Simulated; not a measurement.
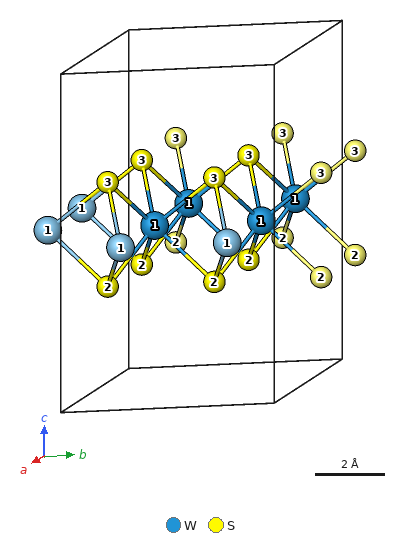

Figure 1. The structure as given in the input (ball-and-stick view of the 2 × 2 repeat of the cell, with the vacuum cut short, seen slightly off an axis; neighbours outside the cell are drawn fainter; atoms are numbered from 1 in the order of the input).

## Single-point calculation of WS$_{2}$

- system: WS$_{2}$ (P-6m2, 3 atoms in the cell)
- method: DFT r2SCAN, scalar-relativistic, plane waves, PAW, no spin polarisation

The structure derives from a Materials Project entry. Figures and captions count atoms from 1; the log counts them from 0 in places.

**The program's output**
```
Warning: basis.ecutwfc = 350 eV is below the records' recommended 500 eV, and the density's cutoff is lower with it unless basis.ecutrho_ratio is high enough to keep the records' density cutoff: compare with a run at a higher cutoff
Engine: dft, x86_64-unknown-linux-gnu
Pseudopotentials: kind: paw
Pseudopotential: W, paw, valence charge 14, recommended cutoff 500 eV (meta_gga), W.paw
Pseudopotential: S, paw, valence charge 6, recommended cutoff 500 eV (meta_gga), S.paw
Functional definition: r2SCAN
  parameter k0 = 0.174
  parameter k1 = 0.065
  parameter a1 = 4.9479
  exchange = r2scan_x(k0 = k0, k1 = k1, a1 = a1)
  correlation = r2scan_c
Crystal: 3 atoms, lattice volume = 148.775 Å³
Basis set: ecut = 350 eV, 2211 PW (Γ), exchange–correlation on 80×80×432 points (64 copies of the dense FFT grid, shifted against one another)
Bands: 17, of which v1, the nominal top of the filled ones, is band 13 counted from 1 (12 counted from 0)
Symmetry: 12 space group operations
Space group: P-6m2 (ITA 187), of the structure as read, at distance tolerance 5.3e-5 Å
k-points: 7 of 36 (time reversal used)
Non-local potential: W, projectors of the file, l = 0: 3, l = 1: 2, l = 2: 2, l = 3: 1
Non-local potential: S, projectors of the file, l = 0: 2, l = 1: 2, l = 2: 2
PAW form: soft (Blöchl's): semilocal exchange-correlation on the pseudo side does not see the compensation charge
PAW frozen core: W, regenerated for the run's functional (the file was generated under x = pbe(κ = 0.804, μ = 0.2195149727645171), c = pbe(β = 0.06672455060314922))
PAW frozen core: S, regenerated for the run's functional (the file was generated under x = pbe(κ = 0.804, μ = 0.2195149727645171), c = pbe(β = 0.06672455060314922))
PAW one-centre angular grid: W, 590 points (default); XC on 160 Gauss nodes
PAW one-centre angular grid: S, 302 points (default); XC on 160 Gauss nodes
Initial density: superposition of atomic densities (neutral atoms: chi_scale 0, normalization atom), corrected by the library's trained network
Initial wavefunctions: pseudopotential atomic-orbital guess
Functional: x = r2scan, c = r2scan; τ floored in thin density (d = 2e-4 eV/Å³)
SCF iter   1: F=—  HF=-12211.527132 eV  |F-HF|=—  |Δ(HF+E_count)|=         —  Δρ=4.86e-3  dr2=3.55e-2  dr2_τ=8.90e-2  ethr=1.77e-3  ⟨swp⟩=9.4  Hψ=851  notcnv=0
preconditioner: auto → none  [insulator: Δε(μ)=1.855 eV  Ē_g=9.181 eV  σ=0.050 eV  W_gap=1.00  n_scr=10 (ndim 8)  ℏωp=12.9 eV  f_vac=0.610  D(μ)=0.00/eV (n_scr^D=0)  ε∞_Penn≈3.0]
SCF iter   2: F=—  HF=-12211.608819 eV  |F-HF|=—  |Δ(HF+E_count)|=   8.17e-2  Δρ=4.82e-3  dr2=9.95e-2  dr2_τ=6.08e-3  ethr=1.37e-4  ⟨swp⟩=3.9  Hψ=364  notcnv=0
SCF iter   3: F=—  HF=-12211.594583 eV  |F-HF|=—  |Δ(HF+E_count)|=   1.42e-2  Δρ=2.01e-3  dr2=3.11e-3  dr2_τ=2.54e-4  ethr=1.37e-4  ⟨swp⟩=3.0  Hψ=212  notcnv=0
SCF iter   4: F=—  HF=-12211.598240 eV  |F-HF|=—  |Δ(HF+E_count)|=   3.66e-3  Δρ=5.00e-4  dr2=4.27e-4  dr2_τ=5.46e-5  ethr=1.20e-5  ⟨swp⟩=2.6  Hψ=243  notcnv=0
SCF iter   5: F=—  HF=-12211.598296 eV  |F-HF|=—  |Δ(HF+E_count)|=   5.56e-5  Δρ=1.16e-4  dr2=3.50e-5  dr2_τ=1.17e-6  ethr=1.64e-6  ⟨swp⟩=3.0  Hψ=243  notcnv=0
SCF iter   6: F=—  HF=-12211.598302 eV  |F-HF|=—  |Δ(HF+E_count)|=   6.01e-6  Δρ=2.33e-5  dr2=3.43e-7  dr2_τ=3.20e-8  ethr=1.35e-7  ⟨swp⟩=2.6  Hψ=187  notcnv=0
SCF iter   7: F=-12211.598303 eV  HF=-12211.598303 eV  |F-HF|=3.34e-8  |Δ(HF+E_count)|=   7.69e-7  Δρ=3.72e-6  dr2=1.00e-8  dr2_τ=7.87e-10  ethr=3.85e-10  ⟨swp⟩=9.9  Hψ=737  notcnv=0
SCF 1 converged in 7 iterations: F = -12211.598303 eV  dr2 = 1.00e-8
  greatest PAW one-centre occupation: 0.999 electrons in one spin orbital (limit 2), on the W atom at site 0 (counted from 0), in its partial waves of l = 0
```

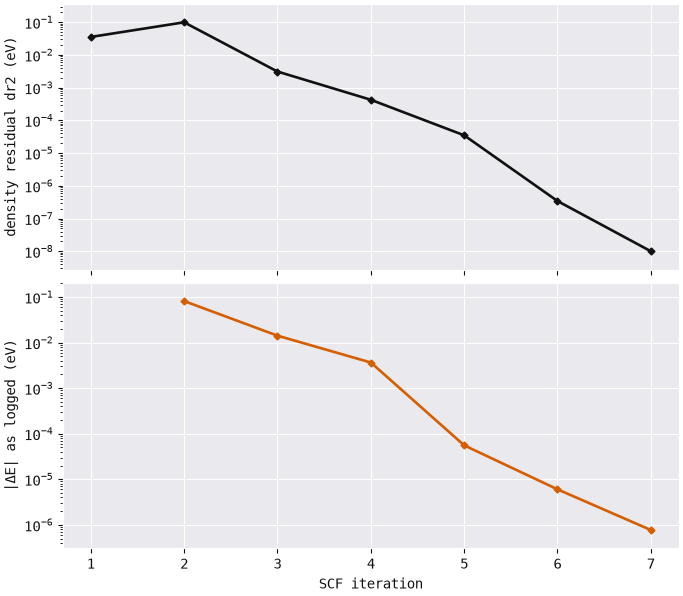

Figure 2. Convergence of the self-consistent field: density residual dr2 and size of the energy change against the SCF iteration. The residual comes down, with one marked jump up, by a factor of about 3, at step 2.

```
SCF converged after 7 iterations
Free energy (F): -12211.598303 eV
Harris-Foulkes:  -12211.598303 eV  (|F-HF|=3.34e-8)
Internal energy: -12211.598303 eV  (E = F + TS)
E sigma→0 (E₀):  -12211.598303 eV
Fermi energy:    1.063815 eV
--- Per-component energies (eV) ---
  E_band       = -487.643736
  E_kinetic    = 666.139423
  E_local      = -12404.014730  (includes V_loc(G=0)·N_el)
  E_nonlocal   = 57.696076
  E_hartree    = 5881.700921
  E_xc         = -433.017012
  E_vxc        = -449.788020  (∫ρ·V_xc dr)
  E_paw        = -9812.184214  (= ΣΔE_a)
  E_vpaw       = -143.569638  (= ΣTr[D̂ρ^β])
  E_aug_tail   = -0.000192  (compensation charges beyond the density's cutoff)
  E_vtau       = 22.490801  (kinetic-family band-sum trace: ∫τ·v_τ [+ j·A + Jᵃ·Aᵃ] dr)
  E_ewald      = 3832.888907
  E_core_change = -0.807482  (= ΣΔE_core)
  E_smearing   = -0.000000  (= −TS)
  E_closure    = -0.000000  (closes the sum)
  Σ components = -12211.598303   (vs F -12211.598303, Δ=0.00e0)
--- Forces (eV/Å), atoms counted from 1 ---
  atom   1  W     -0.00000000    -0.00000000     0.00000000
  atom   2  S      0.00000000     0.00000000     0.01659587
  atom   3  S      0.00000000     0.00000000    -0.01659587
  max |Σ_I F_I| component: 3.70e-17 eV/Å
--- Stress (GPa, compression-positive) ---
       -0.104208      -0.000000       0.000000
        0.000000      -0.104208       0.000000
        0.000000       0.000000      -0.055053
  P = ⅓ Tr σ = -0.0878 GPa (-0.878 kbar)
--- Band table (eV; the first three rows and the last of 7) ---
  k-point 0: bands = ["-75.7790", "-39.4144", "-39.2577", "-39.2577", "-15.3806", "-13.6350", "-6.4978", "-2.9542", "-2.9542", "-2.0964", "-1.6700", "-1.6700", "0.1226", "3.1855", "3.1855", "3.3439", "3.3439"]
  k-point 1: bands = ["-75.7743", "-39.3976", "-39.3482", "-39.2787", "-14.9232", "-13.4737", "-5.9789", "-3.9502", "-3.2304", "-2.5222", "-2.2850", "-1.3836", "-0.2360", "2.6908", "3.0044", "3.1569", "3.9180"]
  k-point 2: bands = ["-75.7650", "-39.5253", "-39.3638", "-39.3205", "-13.8563", "-13.1084", "-5.9236", "-4.5936", "-4.5907", "-3.1691", "-1.8976", "-1.6765", "-1.1181", "2.8274", "2.8974", "4.0602", "4.8419"]
  k-point 6: bands = ["-75.7579", "-39.5228", "-39.4873", "-39.3385", "-12.8662", "-12.7326", "-5.8985", "-5.4825", "-4.5704", "-3.9753", "-3.2918", "-2.3853", "0.0911", "2.0059", "3.7220", "4.4060", "5.9958"]
```

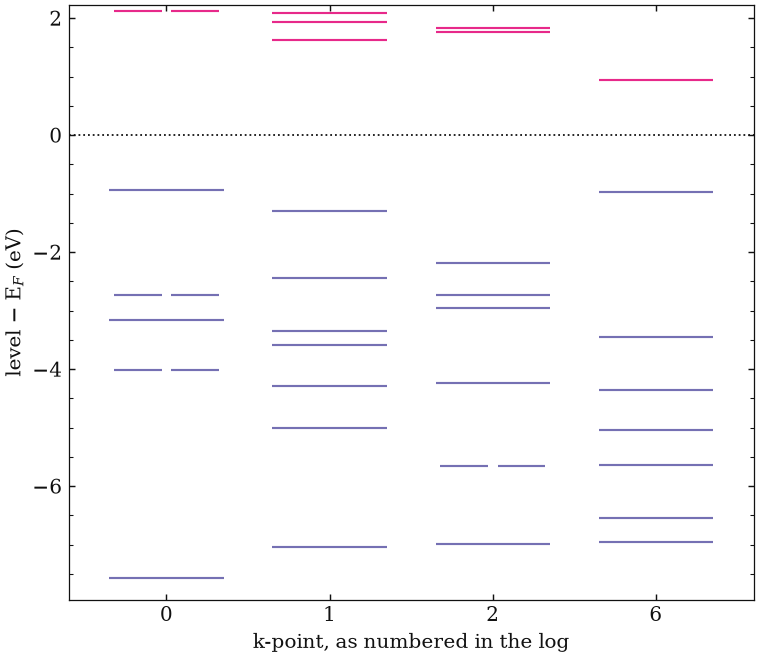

Figure 3. Kohn–Sham levels near the Fermi level (dotted) at the few k-points that the log prints; levels within 0.02 eV of each other stand side by side. Among these points the highest filled and lowest empty levels are 1.88 eV apart, which is the gap on the mesh.

This output came from the following input.

**Input**
```yaml
crystal:
  lattice:
    - [3.1835163552, 0.0, 0.0]
    - [-1.5917581776, 2.7570060369, 0.0]
    - [0.0, 0.0, 16.95057789]
  atoms:
    - { symbol: W, position: [0.3333333333, 0.6666666667, 0.0] }
    - { symbol: S, position: [0.6666666667, 0.3333333333, 0.90799949] }
    - { symbol: S, position: [0.6666666667, 0.3333333333, 0.09200051] }
basis:
  ecutwfc: 350.0
kpoints:
  mp_grid: { grid: [6, 6, 1] }
hamiltonian:
  xc: r2scan
scf:
  occupations: { method: gaussian, width: 0.05 }
output:
  forces: true
  stress: true
  eigenvalues: true
```

Run as:
```bash
dft run input.yaml --threads 1 --pin off --max-ram 2560MiB --backend cpu --events-out ev --progress --plain --runs-dir out
```

**Results in brief**

- outcome: converged
- space group (tolerance 0.01 Å): P-6m2 (187)
- electrons treated: 26
- free energy: −12211.5983 eV
- Fermi energy: 1.064 eV
- gap on the k-point mesh: 1.88 eV
- pressure: −0.09 GPa
- largest force (length of the vector): 0.017 eV/Å
- hardware: 1 thread of AMD EPYC (Zen 5), 32 GiB of memory available, shared host
- wall time: 1.9 s
- peak memory: 0.53 GiB

**Remarks**

Warnings of the run: the cutoff is below the recommended one. Spin–orbit coupling is left out, which matters for W.
